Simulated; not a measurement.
# Cd on the S site in CdS: how the atoms around it move

Cd on the S site in CdS, a crystal with space group F4̄3m: neutral, in a supercell of 54 atoms. The atoms were relaxed with r²SCAN.

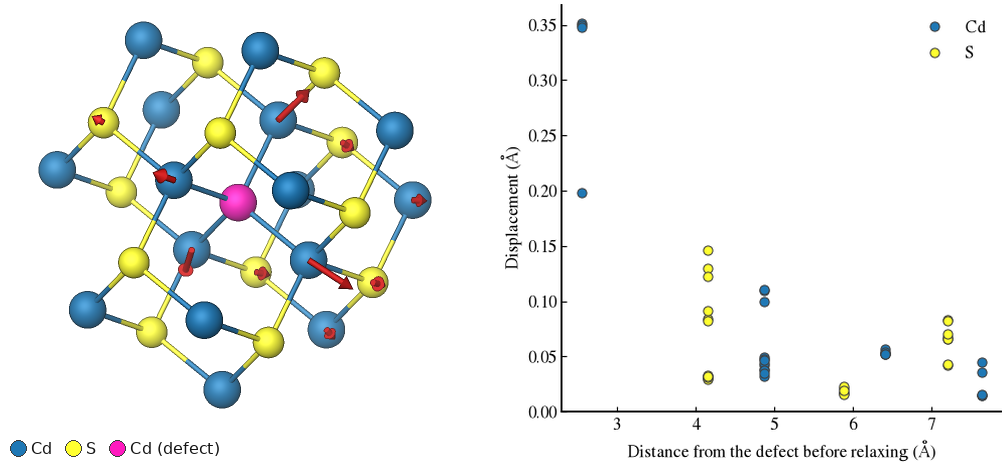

Left: the surroundings of the defect before relaxing, with arrows 4 times as long as the displacements. Right: how far each other atom moves.

The nearest neighbours of the Cd atom are four Cd. Their distance from it grows from 2.55 to 2.84 Å on average. They don't all do so alike: afterwards they lie between 2.69 and 2.90 Å away. The largest displacement of another atom is 0.35 Å; beyond 6.2 Å, half the shortest distance between a defect and its periodic image, no atom moves by more than 0.09 Å.

Run time: 6.2 s on 1 × NVIDIA GB200 (shared by up to 2 runs) with 32 threads of Arm Neoverse V2, shared host (relaxation of atoms, r2SCAN, Cd14S13, 54 atoms, k-mesh 1×1×1, cutoff 500 eV).
